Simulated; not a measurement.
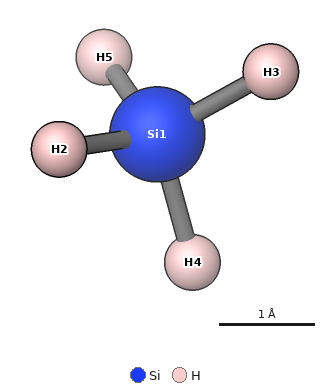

Figure 1. The starting structure (ball-and-stick view, seen at a tilt; atoms are numbered from 1 in the order of the input). Bond lengths as drawn: H–Si 1.48 to 1.49 Å.

Run report: SiH4, geometry relaxation

The run: geometry relaxation of SiH4. Method and program: RKS PBE0-D4/def2-TZVP.

Figures and captions count atoms from 1; the log counts them from 0 in places.

### Log
```
Functional definition: PBE0
  name "PBE0"
  cite "Adamo & Barone, J. Chem. Phys. 110, 6158 (1999) doi:10.1063/1.478522"
  cite "Perdew, Burke & Ernzerhof, Phys. Rev. Lett. 77, 3865 (1996) doi:10.1103/PhysRevLett.77.3865"
  parent pbe
  parameter a = 0.25
  parameter kappa = 0.804
  parameter beta = 0.06672455060314922
  exchange = (1 - a)*pbe_x(kappa = kappa, mu = beta*pi^2/3) + a*exact_x
  correlation = pbe_c(beta = beta)
444 factors; their error is unknown
mean field evaluation 1: about -7938.7869 eV, gradient 8.5e0 eV
mean field evaluation 2: about -7939.0054 eV, gradient 3.9e0 eV
mean field evaluation 4: about -7939.0497 eV, gradient 8.0e-2 eV
mean field evaluation 8: about -7939.0840 eV, gradient 5.9e-4 eV
mean field -7939.08396160 eV, -291.7559542845 hartree, gradient 1.6e-5 eV, S^2 0.000000; 0 other end points of the search recorded, 0 dependent functions left out
the calculation of the forces begins
reference -7939.08398790 eV, -291.7559552510 hartree; 9, 9 occupied and 52, 52 virtual orbitals, 444 factors
relax step   1: F+E_penalty+E_count = -7939.11854436 eV  Δ(F+E_penalty+E_count) = +0.000e0 eV  max|allowed force component| = 1.830e-1 eV/Å  Δτ_max = 0.0000 Å  (18 SCF iters, accepted)
these checks for a lower state are left out or cut short: starts, cluster_reference, orbital_swaps, neighbouring_geometries, increment
444 factors; their error is unknown
mean field evaluation 16: about -7939.0853 eV, gradient 2.8e-5 eV
mean field -7939.08531230 eV, -291.7560039217 hartree, gradient 2.8e-5 eV, S^2 0.000000; 0 other end points of the search recorded, 0 dependent functions left out
the calculation of the forces begins
reference -7939.08533860 eV, -291.7560048882 hartree; 9, 9 occupied and 52, 52 virtual orbitals, 444 factors
relax step   2: F+E_penalty+E_count = -7939.11989411 eV  Δ(F+E_penalty+E_count) = -1.350e-3 eV  max|allowed force component| = 2.612e-2 eV/Å  Δτ_max = 0.0118 Å  (19 SCF iters, accepted)
these checks for a lower state are left out or cut short: starts, cluster_reference, orbital_swaps, neighbouring_geometries, increment
444 factors; their error is unknown
mean field -7939.08533857 eV, -291.7560048870 hartree, gradient 5.9e-6 eV, S^2 0.000000; 0 other end points of the search recorded, 0 dependent functions left out
the calculation of the forces begins
reference -7939.08536486 eV, -291.7560058532 hartree; 9, 9 occupied and 52, 52 virtual orbitals, 444 factors
relax step   3: F+E_penalty+E_count = -7939.11991800 eV  Δ(F+E_penalty+E_count) = -2.389e-5 eV  max|allowed force component| = 1.969e-2 eV/Å  Δτ_max = 0.0043 Å  (18 SCF iters, accepted)
these checks for a lower state are left out or cut short: starts, cluster_reference, orbital_swaps, neighbouring_geometries, increment
444 factors; their error is unknown
mean field -7939.08540052 eV, -291.7560071638 hartree, gradient 5.7e-5 eV, S^2 0.000000; 0 other end points of the search recorded, 0 dependent functions left out
the calculation of the forces begins
reference -7939.08542682 eV, -291.7560081303 hartree; 9, 9 occupied and 52, 52 virtual orbitals, 444 factors
relax step   4: F+E_penalty+E_count = -7939.11998193 eV  Δ(F+E_penalty+E_count) = -6.393e-5 eV  max|allowed force component| = 1.739e-4 eV/Å  Δτ_max = 0.0013 Å  (15 SCF iters, accepted)
444 factors; their error is unknown
mean field evaluation 32: about -7939.0511 eV, gradient 7.9e-2 eV
```

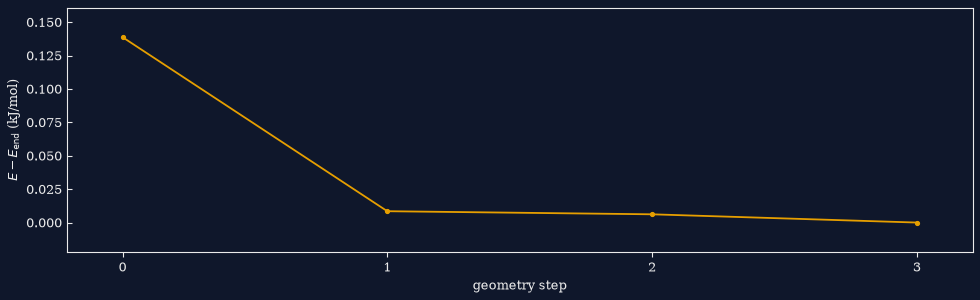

Figure 2. Progress of the relaxation, step by step (the first geometry is step 0 here and step 1 in the log). The atom that moves furthest after the best rigid fit is Si1 (0.011 Å). Largest moves by element: Si 0.011 Å, H 0.008 Å. Among the contacts that change: Si1–H2 1.490 → 1.485 Å. The energy falls by 0.14 kJ/mol in 3 geometry steps. The largest force component goes from 0.18 to 0.00017 eV/Å. (Atoms are counted from 1 in the order of the input.)

```
mean field -7939.08540052 eV, -291.7560071638 hartree, gradient 5.7e-5 eV, S^2 0.000000; 1 other end points of the search recorded, 0 dependent functions left out
the calculation of the forces begins
reference -7939.08542682 eV, -291.7560081303 hartree; 9, 9 occupied and 52, 52 virtual orbitals, 444 factors
Total energy: -7939.12000823 eV, -291.7572789737 hartree
Atom 0 at     1.819993    -1.112608     0.225286 Å, force    -0.000112     0.000109    -0.000055 eV/Å
Atom 1 at     1.198431    -0.062300    -0.620264 Å, force     0.000004     0.000007    -0.000016 eV/Å
Atom 2 at     3.018395    -0.557170     0.903321 Å, force     0.000135     0.000098     0.000127 eV/Å
Atom 3 at     0.842229    -1.570255     1.244583 Å, force    -0.000038    -0.000041     0.000073 eV/Å
Atom 4 at     2.220921    -2.260700    -0.626508 Å, force     0.000012    -0.000174    -0.000128 eV/Å
Dipole moment:    -0.000001    -0.000002     0.000003 e Å
```

### Trajectory as extended XYZ (Å, eV, eV/Å), 4 frames, from step=1 to step=4
```
5
Properties=species:S:1:pos:R:3:forces:R:3 step=1 energy=-7939.11854
Si    1.8283   -1.1189    0.2277   -0.1830   0.1436  -0.0586
H     1.1989   -0.0650   -0.6176    0.0515  -0.0629   0.0429
H     3.0173   -0.5496    0.9061    0.0476  -0.0279   0.0101
H     0.8399   -1.5672    1.2428    0.0383  -0.0190  -0.0009
H     2.2156   -2.2624   -0.6325    0.0456  -0.0338   0.0065
5
Properties=species:S:1:pos:R:3:forces:R:3 step=2 energy=-7939.11989
Si    1.8191   -1.1119    0.2250   -0.0175   0.0143  -0.0061
H     1.1978   -0.0602   -0.6223    0.0122  -0.0261   0.0228
H     3.0182   -0.5593    0.9026    0.0073   0.0130   0.0068
H     0.8429   -1.5716    1.2456    0.0007   0.0086  -0.0095
H     2.2220   -2.2600   -0.6246   -0.0027  -0.0098  -0.0139
5
Properties=species:S:1:pos:R:3:forces:R:3 step=3 energy=-7939.11992
Si    1.8200   -1.1126    0.2253    0.0001  -0.0001   0.0000
H     1.1990   -0.0632   -0.6195   -0.0101   0.0170  -0.0137
H     3.0173   -0.5577    0.9027    0.0197   0.0094   0.0112
H     0.8431   -1.5699    1.2437   -0.0161  -0.0074   0.0167
H     2.2206   -2.2597   -0.6257    0.0065  -0.0189  -0.0142
5
Properties=species:S:1:pos:R:3:forces:R:3 step=4 energy=-7939.11998
Si    1.8200   -1.1126    0.2253   -0.0001   0.0001  -0.0001
H     1.1984   -0.0623   -0.6203    0.0000   0.0000   0.0000
H     3.0184   -0.5572    0.9033    0.0001   0.0001   0.0001
H     0.8422   -1.5703    1.2446    0.0000   0.0000   0.0001
H     2.2209   -2.2607   -0.6265    0.0000  -0.0002  -0.0001
```

This output came from the following input.

### Input
```yaml
crystal:
  periodic: [false, false, false]
  atoms:
    - {symbol: Si, position_ang: [1.828301, -1.118904, 0.227699]}
    - {symbol: H, position_ang: [1.198893, -0.064979, -0.617636]}
    - {symbol: H, position_ang: [3.017265, -0.549567, 0.906113]}
    - {symbol: H, position_ang: [0.839940, -1.567154, 1.242775]}
    - {symbol: H, position_ang: [2.215570, -2.262429, -0.632533]}
basis:
  gaussian: {orbitals: def2-TZVP}
hamiltonian: {xc: pbe0, dispersion: d4}
relax: {f_tol: 0.005, max_steps: 200}
```

Launch command:
```bash
dft run in.yaml --threads 8 --pin off --events-out ev --progress --plain --max-ram 19148MiB
```

### Summary

```json
{"quantity": "outcome", "value": "converged"}
{"quantity": "total energy", "value": "−7939.1200 eV"}
{"quantity": "mean-field energy", "value": "−7939.0854 eV"}
{"quantity": "dispersion energy", "value": "−0.0346 eV"}
{"quantity": "SCF solution under orbital rotations", "value": "stable"}
{"quantity": "largest force (length of the vector) at the end", "value": "under 0.001 eV/Å"}
{"quantity": "dipole moment", "value": "0.00 D"}
{"quantity": "hardware", "value": "8 threads of Arm Neoverse V2, 23 GiB of memory available, shared host"}
{"quantity": "wall time", "value": "0.7 s (CPU time 3.4 s)"}
{"quantity": "peak memory", "value": "0.52 GiB"}
```
